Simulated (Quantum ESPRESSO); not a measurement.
Consider Ta (Im-3m), space group Im-3m.

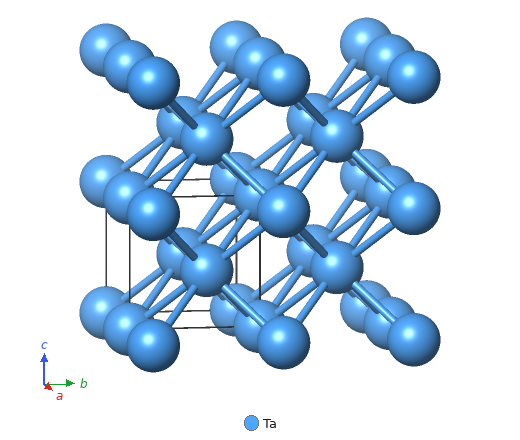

The structure (tantalum blue). 2×2×2 conventional cells are drawn. Some periodic images of atoms are drawn too.

```
Ta
1.0
    -1.63890    1.63890    1.63890
     1.63890   -1.63890    1.63890
     1.63890    1.63890   -1.63890
Ta
1
Direct
  0.00000 0.00000 0.00000
```

Level of theory: DFT PBEsol, scalar-relativistic, plane waves, PseudoDojo 0.4.1 norm-conserving pseudopotentials, in Quantum ESPRESSO 7.5. Run with cutoff 789.1 eV, cold occupations, smearing width 0.2721 eV, n Wannier 9, projections Ta: s;p;d, frozen window top 2.5 eV over the Fermi level, coarse k mesh 8×8×8, 4×4×4 q-mesh, 12×12×12 k-mesh, fine q mesh 16×16×16, fine mesh 32×32×32, delta width 0.05 eV, window 0.3 eV. The last refinement of the mesh moved the resistivity by 8 %, so it is not converged, and no rank of the meshes against a measured value means much. Spin–orbit coupling is left out, though Ta is heavy. The q mesh of ph.x (4×4×4), the k mesh and smearing of the ground state (12×12×12) and EPW's coarse k mesh (8×8×8) were not varied.

Give the a2F against phonon energy at this level of theory.

λ = 2∫α²F(ω)/ω dω weights soft modes most: the lower half of the spectrum holds 16 % of the area but 28 % of λ. Twice the integral of α²F/ω over this curve gives λ = 1.1, half of it from below 12.1 meV. The most distinct maxima of the a2F lie at 11.19 and 17.40 meV, the highest at 17.4 meV.

The a2F has structure finer than the step of the table below, so its rows give means over 2 meV, whole bins alone (the curve runs from 0.046 to 22.7 meV). Peaks (meV: height): 11.2: 0.859, 17.4: 1.33.

The a2F by phonon energy; means over each step:

```csv
phonon energy (meV),a2F
2,0.0115
4,0.0421
6,0.101
8,0.206
10,0.418
12,0.590
14,0.428
16,0.609
18,0.838
20,0.0770
```

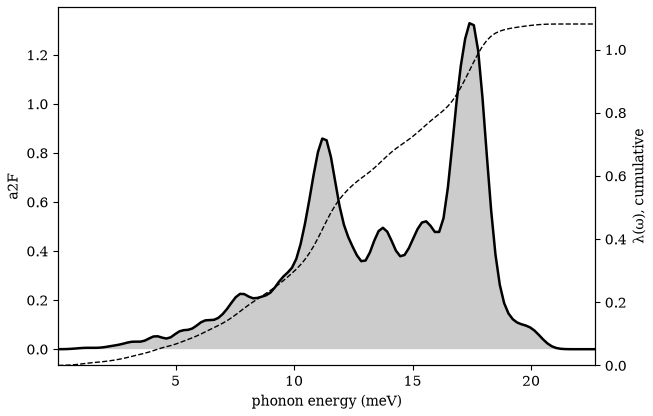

A2F against phonon energy. The dashed line is the running λ.

Wall times in the study that this comes from, which may hold more runs than are used here (PBEsol, Ta, 1 atom, cutoff 789.1 eV), all on 8 MPI ranks of Arm Neoverse N1, shared host:

| program | run | k-mesh | q-mesh | fine q-mesh | dense mesh | runs | wall time |
| --- | --- | --- | --- | --- | --- | --- | --- |
| Quantum ESPRESSO's pw.x | cell relaxation | 12×12×12 | – | – | – | 1 | 9.9 s |
| Quantum ESPRESSO's pw.x | SCF | 12×12×12 | – | – | – | 1 | 2.8 s |
| Quantum ESPRESSO's ph.x | phonons by linear response | 12×12×12 | 4×4×4 | – | – | 1 | 8.9 min |
| Quantum ESPRESSO's pw.x | bands at fixed density | – | – | – | – | 1 | 4.7 s |
| Quantum ESPRESSO's pw.x | states at fixed density | 8×8×8 | – | – | – | 1 | 32 s |
| Quantum ESPRESSO's epw.x | Wannier functions and couplings on the coarse meshes | 8×8×8 | 4×4×4 | – | – | 1 | 6.8 min |
| Quantum ESPRESSO's epw.x | Eliashberg function and coupling | 8×8×8 | 4×4×4 | 10×10×10 | 20×20×20 | 1 | 4.5 min |
| Quantum ESPRESSO's epw.x | resistivity from the Boltzmann equation | 8×8×8 | 4×4×4 | 12×12×12 | 24×24×24 | 1 | 7.7 min |
| Quantum ESPRESSO's epw.x | resistivity from the Boltzmann equation | 8×8×8 | 4×4×4 | 16×16×16 | 32×32×32 | 1 | 21 min |
| Quantum ESPRESSO's epw.x | Eliashberg function and coupling | 8×8×8 | 4×4×4 | 16×16×16 | 32×32×32 | 2 | 23 to 28 min each |

Each time is that of one step. Some steps read the files of earlier runs, which need not all be listed here.

[The logs of pw.x and epw.x are selected lines.]

[Logs are printed without paths, hosts, clocks, repeated set-up lines and the standing remarks that a program may print on its own settings, such as how far it seeks lower states.]

[Hosts, paths, dates, database ids (printed as entryN), source tags and the programs' standing remarks are cut or masked in the printed files.]
